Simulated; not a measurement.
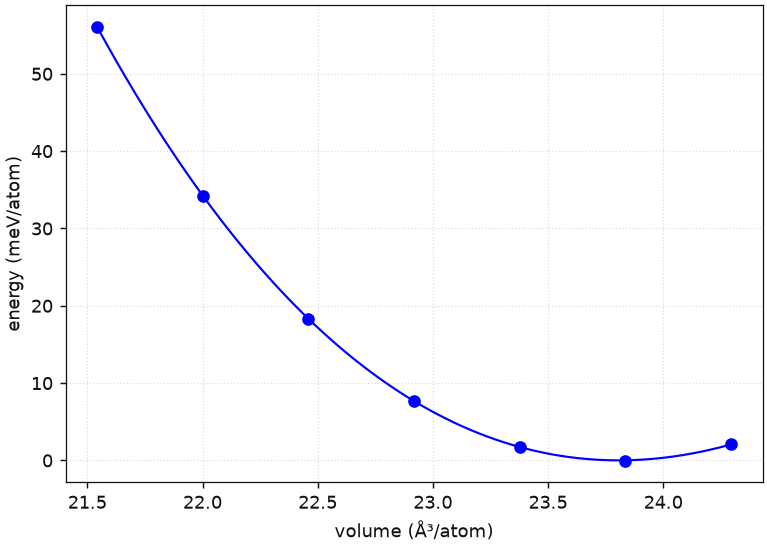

The figure shows the energy against volume for SnAs, space group Fm-3m (No. 225).

Starting cell:
```xyz
2
Lattice="0.0000 2.8405 2.8405 2.8405 0.0000 2.8405 2.8405 2.8405 0.0000" Properties=species:S:1:pos:R:3 pbc="T T T"
Sn    0.0000    0.0000    0.0000
As    2.8405    2.8405    2.8405
```

Calculation: all-electron LAPW DFT, no spin polarisation; energies at scaled volumes of the given cell, shape and fractions fixed, counted from the fit's minimum, third-order Birch-Murnaghan fit. Level: r2SCAN.

k mesh 8×8×8; occupations Fermi–Dirac; smearing width 0.05 eV; potentials all electron LAPW, scalar relativistic; program settings basis error eV/atom 0.001.

From this curve and the settings, what does the calculation give for the pressure at the same points?

The pressure falls from 8.79 GPa at volume 21.54 Å³/atom to −1.37 GPa at 24.29 Å³/atom, and changes sign near 23.81 Å³/atom.

```
volume (Å³/atom)  pressure (GPa)
           21.54            8.79
           22.00            6.55
           22.46            4.59
           22.92            2.87
           23.38            1.33
           23.84           -0.08
           24.29           -1.37
```

The r2SCAN equation of state behind this (2 atoms in its input) took 84 s of wall time on one thread of Arm Neoverse V1. The host was shared, so the time is rough. The program was a development build.
